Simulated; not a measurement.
# CdS (F-43m): S_Cd, q = +2, part 2 of 2

Wanted: the geometry of S_Cd at charge +2 in CdS (F-43m), and the states that it brings. We take a cell of 54 host atoms with 1 Cd taken out and 1 S put in.

Plane-wave PAW DFT, r2SCAN; relaxation and single points of a defect supercell at fixed charge in a uniform background.

So far: The starting structure; Relaxing the atoms, r2SCAN.

### 2. Relaxing the atoms, r2SCAN (continued)

Level of this step: plane-wave PAW DFT, r2SCAN; relaxation of all atoms of a defect supercell at fixed charge in a uniform background; PAW set soft_1.

Relaxation path:

| step | energy less that of the first step (eV) | largest force component (eV/Å) |
| --- | --- | --- |
| 1 | 0.0000 | 1.1052 |
| 2 | -1.0087 | 0.5901 |
| 3 | -1.1886 | 0.3375 |
| 4 | -1.3224 | 0.3806 |
| 5 | -1.3775 | 0.9660 |
| 6 | -1.4451 | 0.2195 |
| 7 | -1.4693 | 0.1227 |
| 8 | -1.4735 | 0.1615 |
| 9 | -1.4826 | 0.1332 |
| 10 | -1.4884 | 0.0542 |
| 11 | -1.4901 | 0.0310 |
| 12 | -1.4898 | 0.0294 |
| 13 | -1.4909 | 0.0206 |
| 14 | -1.4913 | 0.0052 |

Relaxation step 12 was tried and not accepted.

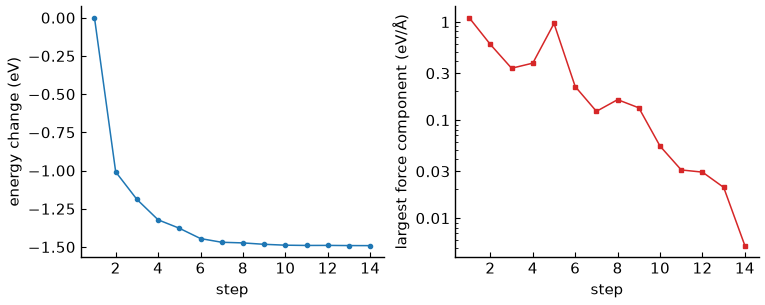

Energy and largest force along the relaxation.

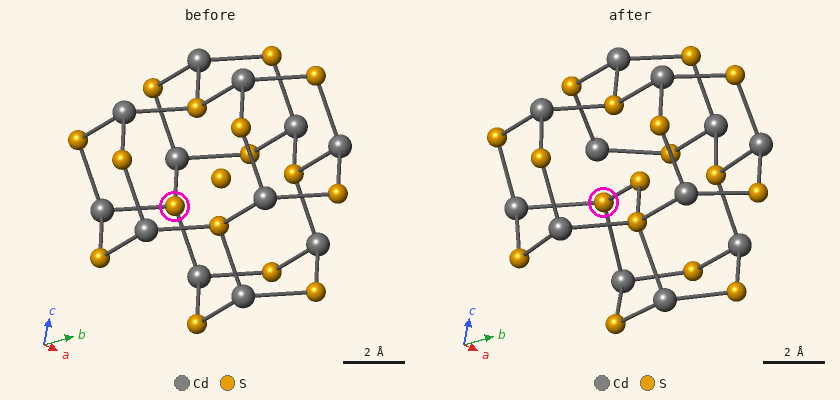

Before and after: the atoms that start within 5 Å of the centre. S22, which moves most, is ringed if it is among them.

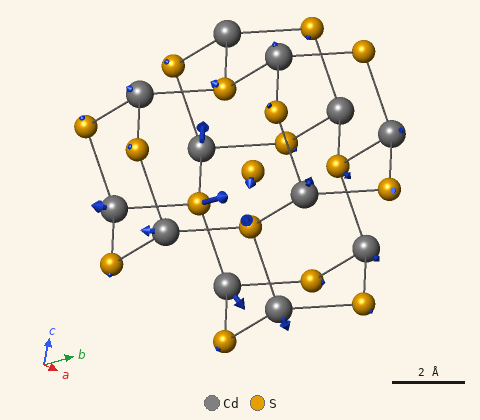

Displacements in the relaxation from the typed sites near the centre, exaggerated, the mean shift taken out; the longest in the cell stands for 0.58 Å.

The atoms that moved most (Å, from the sites as typed, ahead of the random displacement, the mean shift of all atoms taken out):

| atom | dx | dy | dz | length |
| --- | --- | --- | --- | --- |
| S22 | 0.205 | 0.384 | 0.390 | 0.584 |
| Cd29 | 0.244 | -0.234 | -0.235 | 0.411 |
| S40 | 0.061 | -0.180 | -0.173 | 0.258 |
| Cd41 | -0.083 | 0.199 | -0.102 | 0.238 |
| Cd45 | -0.081 | -0.096 | 0.197 | 0.234 |
| Cd9 | -0.090 | -0.135 | 0.099 | 0.190 |
| Cd5 | -0.090 | 0.098 | -0.134 | 0.188 |
| S47 | -0.135 | 0.082 | 0.087 | 0.180 |

The largest force component ends at 0.0052 eV/Å, within the tolerance of 0.02 eV/Å. The energy fell by 1.49 eV, counted from the randomly displaced start.

Neighbours of S47 at the end:

| atom | distance (Å) |
| --- | --- |
| S22 | 2.000 |
| S40 | 2.131 |
| S28 | 2.701 |
| S24 | 2.715 |
| Cd11 | 3.981 |
| Cd9 | 4.139 |
| Cd5 | 4.142 |
| Cd53 | 4.231 |
| Cd43 | 4.238 |
| Cd51 | 4.246 |
| Cd45 | 4.249 |
| Cd37 | 4.253 |
| Cd41 | 4.259 |

Among the atoms that came to bonding distance: S22–S47 2.00 Å (from 2.55); S40–S47 2.13 Å (from 2.55).

### 3. Levels and charges at this geometry

Defect states can disperse in a cell of this size, so the energy is taken again at a 2×2×2 shifted mesh, on the relaxed structure. This run also reports how far each state near the gap is spread.

The sampling is now a 2×2×2 shifted mesh.

Input file qp2.point/input.yaml:

```yaml
crystal:
  checkpoint: "../qp2.relax.run"
  host: checkpoint
total_charge: 2
basis:
  ecutwfc: 500
  xc_grid: 2
hamiltonian:
  xc: r2scan
  pseudopotentials: { kind: paw, paw: { folder: soft_1 } }
kpoints:
  mp_grid: { grid: [2, 2, 2], shift: [0.5, 0.5, 0.5] }
scf:
  occupations: { method: fermi_dirac, width: 0.01 }
  max_iter: 100
output:
  forces: true
  eigenvalues: true
  charged_corrections:
    epsilon: 6.49
    static_epsilon: 10.34
    defect_position: [0.666667, 0.333333, 0.666667]
  eigenstates: { localisation: true }
  populations: true
  band_densities: [{ bands: [v1, v1] }, { bands: [c1, c1] }]
  write_density: true
  write_potential: true
  volumetric_format: npy
checkpoint:
  read: "../qp2.relax.run"
  write: "../qp2.point.run"
  compress: false
  write_wavefunctions: false
  write_every: 100000
```

Command:

```
$ dft run input.yaml --threads 5 --pin off --max-ram 37683MiB --backend cuda --events-out ev --progress --plain --runs-dir out
```

Numbers of over 12 decimals in the logs are rounded to 6 here.

Log:

```text
[...]
crystal.checkpoint: the structure is that of <dir>, a `relax` run, at its step 14: its result, under r2scan at a charge of 2 e; 54 atoms read, 0 with a starting moment; crystal.structure_sha256 for this input is
[...]
GPU FFT provider: cuFFT
GPU libraries: cuBLAS 13.8.2, cuFFT 12.4.0, cuSOLVER 12.3.4
Crystal: 54 atoms, lattice volume = 1371.338 Å³
Basis set: ecut = 500 eV, 34717 PW (Γ), exchange–correlation on 192×192×192 points (8 copies of the dense FFT grid, shifted against one another)
Bands: 412, of which v1, the nominal top of the filled ones, is band 343 counted from 1 (342 counted from 0)
Symmetry: 1 space group operations
[...]
k-points: 4 of 8 (time reversal used)
[...]
Stability of the state it starts from, as read at its close in the unpolarized treatment: not read negative (Ritz values of 1 − χ₀K, real part plus size of imaginary part, from 1.0 to 1.4, by its mixing steps under no symmetry)
[...]
GPU buffer pool allocated for 884736 grid points (all kernels)
[...]
SCF iter   8: F=-240390.093317 eV  HF=-240390.093318 eV  |F-HF|=2.33e-8  |Δ(HF+E_count)|=   8.96e-8  Δρ=1.70e-6  dr2=7.90e-8  dr2_τ=4.29e-9  ethr=1.46e-11  ⟨swp⟩=17.8  Hψ=15028  notcnv=0
SCF 1 converged in 8 iterations: F = -240390.093317 eV  dr2 = 7.90e-8
[...]
SCF converged after 8 iterations
Free energy (F): -240390.093317 eV
[...]
Internal energy: -240390.093317 eV  (E = F + TS)
E sigma→0 (E₀):  -240390.093317 eV
Fermi energy:    6.496185 eV
[...]
--- Forces (eV/Å), atoms counted from 1 ---
  atom   1  Cd     0.02829014     0.02050956     0.02067315
  atom   2  S     -0.01872215    -0.02729233    -0.01843912
  [... 8 atoms left out ...]
  atom  11  Cd     0.03899099     0.02117920     0.02007951
  [... 10 atoms left out ...]
  atom  22  S     -0.12742621    -0.10504713    -0.10551063
  [... 1 atom left out ...]
  atom  24  S      0.05876057    -0.03263392     0.01385586
  atom  25  Cd     0.00667359    -0.00155641     0.03311980
  [... 2 atoms left out ...]
  atom  28  S      0.05849471     0.01158977    -0.03665762
  [... 6 atoms left out ...]
  atom  35  Cd     0.00611127     0.03481394     0.00017766
  [... 4 atoms left out ...]
  atom  40  S     -0.03911101     0.02269477     0.01898471
  [... 2 atoms left out ...]
  atom  43  Cd     0.02035162     0.02325006     0.02360968
  [... 3 atoms left out ...]
  atom  47  S      0.03069445     0.04512543     0.04340799
  [... 5 atoms left out ...]
  atom  53  Cd     0.02056823     0.02305919     0.02165969
  [... 1 atom left out ...]
  max |Σ_I F_I| component: 2.09e-3 eV/Å
--- Charged-cell corrections in eV (Makov–Payne, q = +2.000 e, ε = 6.490 of the electrons, 10.340 with the ions) ---
[...]
E_corr1          = +1.153618  (monopole, q²α_M/2εL)
  F Makov-Payne    = n/a  (the rows are of the electrons' constant alone; dft place-levels tells what screens the charge)
[...]
--- Band table (eV) ---
[...]
[... further k-points left out ...]
--- Löwdin populations: 54 sites ---
  site symbol       q [e]
     0     Cd     18.6924
     1      S      7.0783
  [... 8 atoms left out ...]
    10     Cd     18.7083
  [... 10 atoms left out ...]
    21      S      6.4079
  [... 1 atom left out ...]
    23      S      6.8623
    24     Cd     18.6935
  [... 2 atoms left out ...]
    27      S      6.8549
  [... 6 atoms left out ...]
    34     Cd     18.6937
  [... 4 atoms left out ...]
    39      S      6.5410
  [... 2 atoms left out ...]
    42     Cd     18.6984
  [... 3 atoms left out ...]
    46      S      5.4374
  [... 5 atoms left out ...]
    52     Cd     18.6985
  [... 1 atom left out ...]
  spilling = 0.006990 (of n_electrons = 686.000000)
--- Band densities, each state counted as filled ---
  window                                       electrons  max residual (eV)  cut levels
  bands: [v1, v1]                               2.000000             2.2e-9           0
  bands: [c1, c1]                               2.000000             8.6e-5           0
```

Wall time 12 s (1 × NVIDIA H100 80GB HBM3 with 5 threads of AMD EPYC 7R13 (Zen 3), shared host); peak memory 2.9 GiB; 38 s of CPU time.

The column dr2 measures how far the density is from self-consistency, as an energy; F and HF (Harris–Foulkes) agree once it is small.

Under r2SCAN at a 2×2×2 shifted mesh the largest force component on this structure is 0.13 eV/Å, so it isn't at rest in these settings.

From eigenstates.tsv, first k-point; energies on the run's zero. The participation number counts the atoms that a state is spread over, of 54; bands count from 0.

| spin | band | energy (eV) | occupation | participation | largest share on | share |
| --- | --- | --- | --- | --- | --- | --- |
| both | 337 | 5.694 | 2.00 | 31.5 | S12 | 0.07 |
| both | 338 | 5.764 | 2.00 | 34.5 | S12 | 0.05 |
| both | 339 | 5.766 | 2.00 | 33.0 | S14 | 0.06 |
| both | 340 | 5.856 | 2.00 | 13.9 | S24 | 0.17 |
| both | 341 | 6.118 | 2.00 | 32.4 | S18 | 0.06 |
| both | 342 | 6.125 | 2.00 | 30.9 | S30 | 0.06 |
| both | 343 | 6.921 | 0.00 | 6.8 | S47 | 0.27 |
| both | 344 | 8.168 | 0.00 | 24.3 | S47 | 0.12 |
| both | 345 | 8.410 | 0.00 | 10.5 | S40 | 0.21 |
| both | 346 | 8.844 | 0.00 | 9.1 | S47 | 0.23 |
| both | 347 | 9.489 | 0.00 | 45.1 | Cd11 | 0.06 |

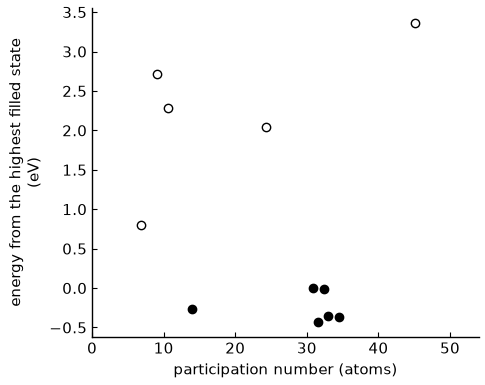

States next to the filling edge at the first k-point: energy against spread. Filled marks are occupied, open marks empty.

Under r2SCAN at the first k-point of a 2×2×2 shifted mesh, the highest filled state is spread over 31 of 54 atoms, and the lowest empty one, 0.80 eV above it, is spread over 7 of 54 atoms.

Löwdin populations of the atoms near the centre, and their excess over far atoms of the same element, which can also hold differences between inequivalent host sites (the log counts sites from 0):

| atom | distance from the centre (Å) | electrons | excess |
| --- | --- | --- | --- |
| S47 | 0.18 | 5.437 | -1.647 |
| S22 | 1.98 | 6.408 | -0.676 |
| S40 | 2.31 | 6.541 | -0.543 |
| S28 | 2.63 | 6.855 | -0.229 |
| S24 | 2.63 | 6.862 | -0.222 |
| Cd11 | 4.10 | 18.708 | 0.014 |
| Cd35 | 4.14 | 18.694 | -0.001 |
| Cd25 | 4.15 | 18.694 | -0.001 |

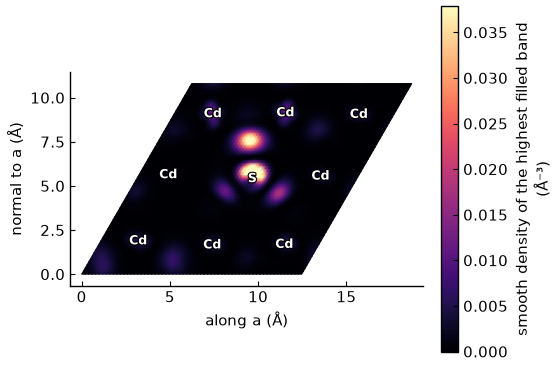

Smooth density of the highest filled band in the ac plane at fractional y = 0.333, through the centre, with atoms of Cd and S within 0.45 Å of it.

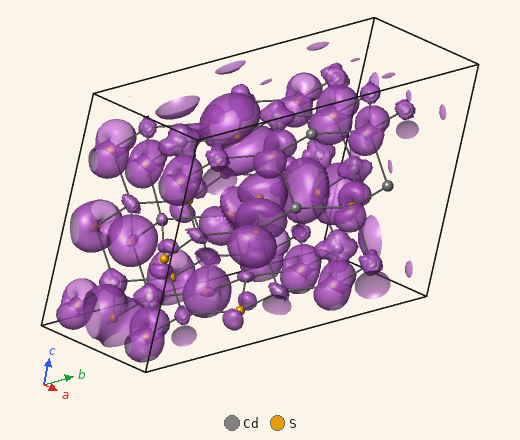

Surface of smooth density of the highest filled band = 0.0033 Å⁻³, which holds about 70 % of the integral of its size.

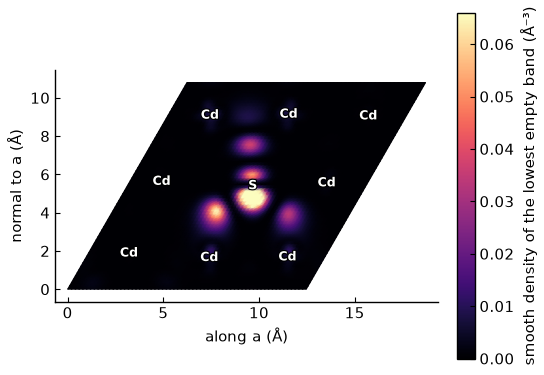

Smooth density of the lowest empty band in the ac plane at fractional y = 0.333, through the centre, with atoms of Cd and S within 0.45 Å of it.

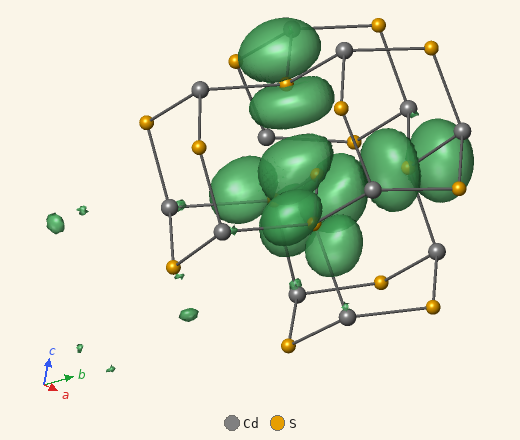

Surface of smooth density of the lowest empty band = 0.0093 Å⁻³, which holds about 70 % of the integral of its size. Atoms within 5.5 Å of the centre are drawn.

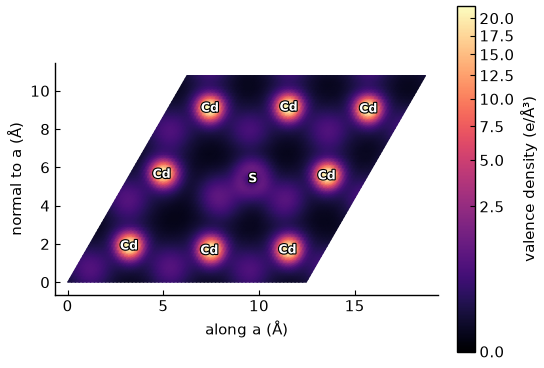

Valence density in the ac plane at fractional y = 0.333, through the centre, with atoms of Cd and S within 0.45 Å of it. It is the smooth field of the valence electrons, not physical close to the nuclei. The colour scale is stretched toward low values.

From the caveats of place-levels on the r2SCAN run of this state at a 2×2×2 shifted mesh, each cut to its opening words:

- charge +2: it parts from the run that its charge is read beside by 2 carriers, of which the mean alone is read, by its potential at epsilon 6.49, taken for that of held [...]
- charge +2: its alignment with the host at atomic sites is doubtful: the mean over the far sites moves by -0.1029 eV from their farther parts to their nearer, more than [...]

### 4. Summary of results

```json
{
 "charge": "+2",
 "total moment": "none, the run has no spin polarisation",
 "energy gained in the first finished relaxation of this state as set up": "1.49 eV, from the randomly displaced start",
 "largest displacement from the ideal sites": "0.58 Å",
 "neighbours of S47": "S 2.00, S 2.13, S 2.70, S 2.72, Cd 3.98, Cd 4.14, Cd 4.14 Å",
 "move of S47 off its site": "0.18 Å",
 "highest filled state at the first k-point": "spread over 31 of 54 atoms",
 "lowest empty state at the first k-point": "0.80 eV above it, spread over 7 of 54 atoms"
}
```

**Reading.** At charge +2 the cell relaxes by 1.49 eV from its start (a figure that depends in part on that start) in its first finished relaxation; after the last one (r2SCAN) atoms stand up to 0.58 Å from the ideal sites; at the first k-point the highest filled state is spread over 31 of 54 atoms and the lowest empty one lies 0.80 eV above it. place-levels (r2SCAN) holds charge +2 at 0 μB (lowest) and 2 μB (0.22 eV over the lowest), and puts (+2/+1) at -0.09 eV above the valence top, with a gap of 1.54 eV. The energy fell by 1.491 eV from the randomly displaced start; against the sites as typed, S22 ends farthest off, by 0.58 Å, once the mean shift is taken out. Against a neutral run at the same places, place-levels reads the difference in charge as narrow (1.45 Å where it is widest against the cell, wide from 1.76 Å); the carrier so read can be that of either run. Limits: r2SCAN makes the gap too small and tends to spread out bound carriers; spin–orbit coupling, which can matter with heavy atoms, is left out; force components of up to 0.13 eV/Å remain in a run at the final settings.

[Logs are printed without paths, hosts, clocks, repeated set-up lines and the standing remarks that a program may print on its own settings, such as how far it seeks lower states.]

[Hosts, paths, dates, database ids (printed as entryN), source tags and the programs' standing remarks are cut or masked in the printed files.]

[A defect's name tells the site on which it was built; relaxed atoms can leave that site.]

[For some hosts the program warned that the k-mesh of the response run may be too coarse for force constants and the static dielectric constant; such warnings are not shown here.]
